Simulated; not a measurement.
# Relaxation around Au on the B site in BP

Au on the B site in BP, a crystal with space group F4̄3m: neutral, in a supercell of 54 atoms. The atoms were relaxed with r²SCAN.

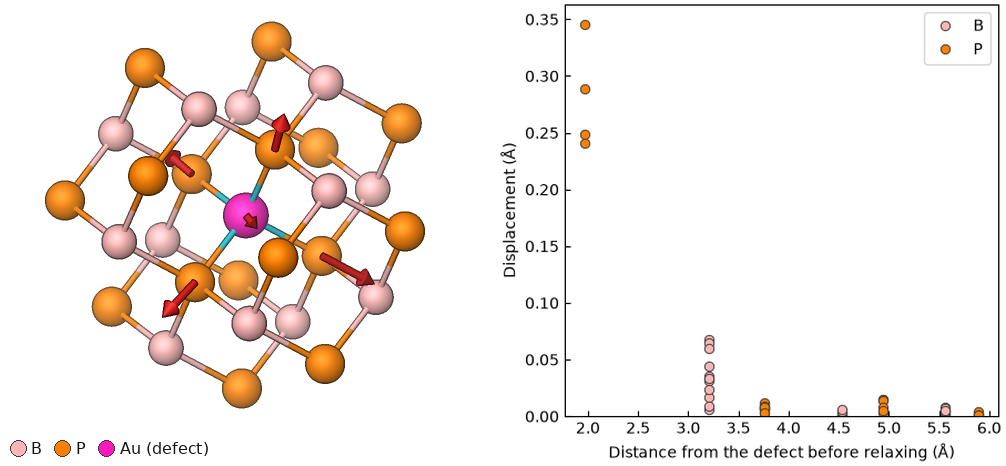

Left: the surroundings of the defect before relaxing, with arrows 4 times as long as the displacements. Right: how far each other atom moves.

The nearest neighbours of the Au atom are four P. Their distance from it grows from 1.96 to 2.25 Å on average. The largest displacement of another atom is 0.35 Å; beyond 4.8 Å, half the shortest distance between a defect and its periodic image, no atom moves by more than 0.02 Å.

Run time: 4.7 min on 4 threads of Intel Xeon Platinum 8375C at 2.90GHz (Ice Lake), shared host (relaxation of atoms, r2SCAN, B26P27Au, 54 atoms, k-mesh 2×2×2, cutoff 500 eV).
